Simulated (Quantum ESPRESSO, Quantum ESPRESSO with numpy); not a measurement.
# C (Diamond): pressure against V/V0, fitted and tested on a withheld row

System: C (Diamond), 2 C in the cell, space group Fd-3m. Cell as run: a = 2.526, b = 2.526, c = 2.526 Å, angles 60.0, 60.0, 60.0°, 2 atoms. From the study “C (Diamond): band edges against volume”.

Method: DFT PBE, scalar-relativistic, plane waves, PseudoDojo norm-conserving pseudopotentials, table sr-pbe-0.4.1-standard (Quantum ESPRESSO 7.5). Settings shared by all rows: cutoff 82 Ry, 8×8×8 k-mesh. A parabola through the 5 volumes nearest rest with the conduction minimum at Γ–X gives dE_g/dlnV = -2.33 eV at V/V0 = 1, and the pressures give a bulk modulus of 434 GPa there, so the gap moves by 5 meV/GPa. Semilocal functionals usually give gaps that are too small, and light masses that are too light along with them. Without spin–orbit coupling the valence top is threefold; the coupling would split off one band and change the heavy-hole masses.

Symmetry fixes shape and sites; hole masses are thermal values and scatter by a few per cent.

Computed values, one withheld:

| V/V0 | pressure (GPa) |
| --- | --- |
| 0.88 | 69.96 |
| 0.91 | 48.59 |
| 0.94 | 30.05 |
| 0.96 | 19.09 |
| 0.98 | 9.10 |
| 1 | 0.01 |
| 1.02 | ? |
| 1.04 | -15.78 |
| 1.06 | -22.64 |

**Question.** What pressure should the row at V/V0 = 1.02 hold? Fit a suitable law to the other rows.

**Law.** The bulk modulus is B = −dP/d ln V, and it changes with volume, so the pressure is fitted as a parabola in u = ln(V/0.98). In symbols, P = c0 + c1 u + c2 u², with pressure in GPa.

**Fit.** Least squares on 8 rows gives c0 = 9.0307, c1 = -470.758 and c2 = 875.43.

| V/V0 | u | computed | fit | computed − fit |
| --- | --- | --- | --- | --- |
| 0.88 | -0.10763 | 69.96 | 69.840 | 0.120 |
| 0.91 | -0.074108 | 48.59 | 48.725 | -0.135 |
| 0.94 | -0.041673 | 30.05 | 30.169 | -0.119 |
| 0.96 | -0.020619 | 19.09 | 19.110 | -0.020 |
| 0.98 | 0 | 9.10 | 9.031 | 0.069 |
| 1 | 0.020203 | 0.01 | -0.123 | 0.133 |
| 1.04 | 0.059423 | -15.78 | -15.852 | 0.072 |
| 1.06 | 0.078472 | -22.64 | -22.520 | -0.120 |

At V = 0.98, where u = 0, the slope gives B = −dP/d ln V = 471 GPa. The fit crosses zero pressure at u = 0.0199, V = 0.9997.

**Prediction.** At V/V0 = 1.02, u = 0.040005, so the law predicts -8.401 GPa. The computed value is -8.25 GPa, 0.151 above the prediction. The row lies between fitted rows, so this is an interpolation. The miss is 1.4 times the rms residual of the fit, 0.106.

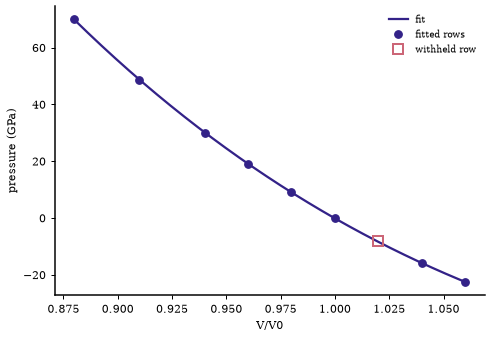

The rows, the fitted law and the withheld row.

Wall times in the study that this comes from, which may hold more runs than are used here (Quantum ESPRESSO's pw.x, PBE, C, 2 atoms, cutoff 82 Ry), all on 4 MPI ranks of Arm Neoverse V2, shared host:

| run | k-mesh | dense mesh | runs | wall time |
| --- | --- | --- | --- | --- |
| SCF | 8×8×8 | – | 11 | 1.1 to 1.3 s each |
| cell relaxation | 8×8×8 | – | 1 | 3.1 s |
| states at fixed density | 16×16×16 | 16×16×16 | 9 | 2.5 to 2.7 s each |
| bands at fixed density | – | – | 30 | 0.96 to 2.7 s each |

Each time is that of one step. Some steps read the files of earlier runs, which need not all be listed here.

[Hosts, paths, dates, database ids (printed as entryN), source tags and the programs' standing remarks are cut or masked in the printed files.]
